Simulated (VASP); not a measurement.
# SmS: crystal structure

SmS (space group Fm3̄m, No. 225); a = 5.877 Å. Cell and atoms were relaxed with PBEsol+U in VASP.

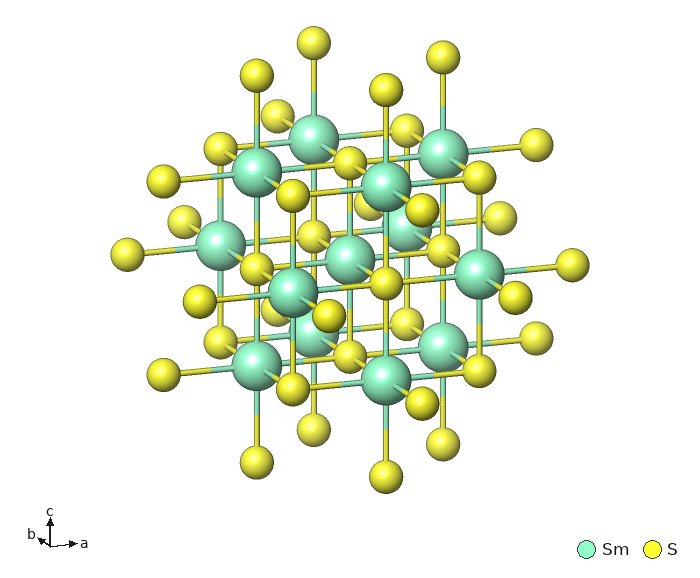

Atoms beyond the cell are drawn where they complete the neighbours of those inside.

Around each Sm lie six S, at the corners of a regular octahedron, 2.94 Å away. The SmS₆ octahedra share edges and corners with one another. Each S is bound to six Sm. The bonds link all atoms into one three-dimensional net.

With 4 formula units in a cell of 203.0 Å³ the density is 5.97 g/cm³.

Run time: 2.8 min on 4 MPI ranks of Intel Xeon Platinum 8488C (Sapphire Rapids), shared host (VASP, cell relaxation, PBEsol+U, spin-polarised, SmS, 2 atoms, k-mesh 14×14×14, cutoff 450 eV).
